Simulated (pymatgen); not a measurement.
# SrBr₂: X-ray and neutron lines compared

SrBr₂, tetragonal, space group P4₂/mnm (No. 136), a = 7.108 Å and c = 4.676 Å (computed by DFT). Both patterns were computed from this one structure by kinematic theory, for X-rays of 0.8266 Å and neutrons of 1.909 Å (nuclear scattering alone). The axis d doesn’t depend on the wavelength, so lines of the same planes stand at the same place.

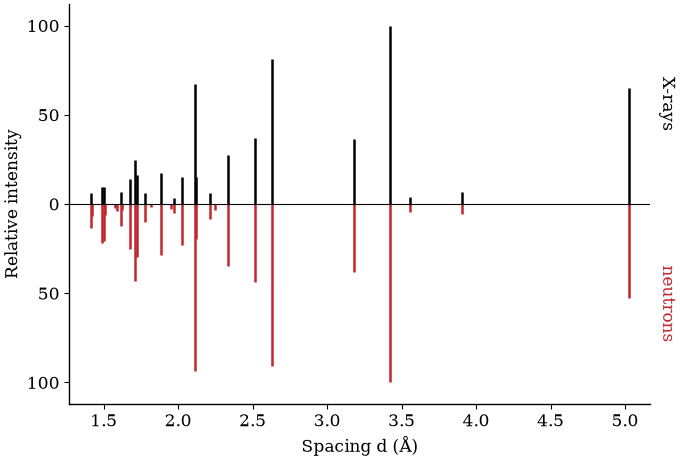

(111), at d = 3.423 Å, is the strongest line with both in the range shown. (301) goes from 67 % with X-rays to 93 % with neutrons. X-rays scatter from electrons, so Sr with 38 of them outweighs Br with 35, and the atoms' scattering falls off towards small d. Neutrons scatter from nuclei, without such a fall-off, and with scattering lengths that have nothing to do with the number of electrons: 7.0 fm for Sr and 6.8 fm for Br. The X-ray pattern was computed with the atoms at rest, the neutron pattern with a B factor of 0.5 Å². Both patterns are scaled to their strongest line in the range shown, and some weak lines are left out. The run says nothing on whether this crystal structure is the stable one.

What the underlying runs cost (pymatgen, SrBr2), all on 1 thread of Intel Xeon 6975P-C (Granite Rapids), shared host:

| run | wall time |
| --- | --- |
| X-ray powder pattern | 1.6 s |
| neutron powder pattern | 1.2 s |
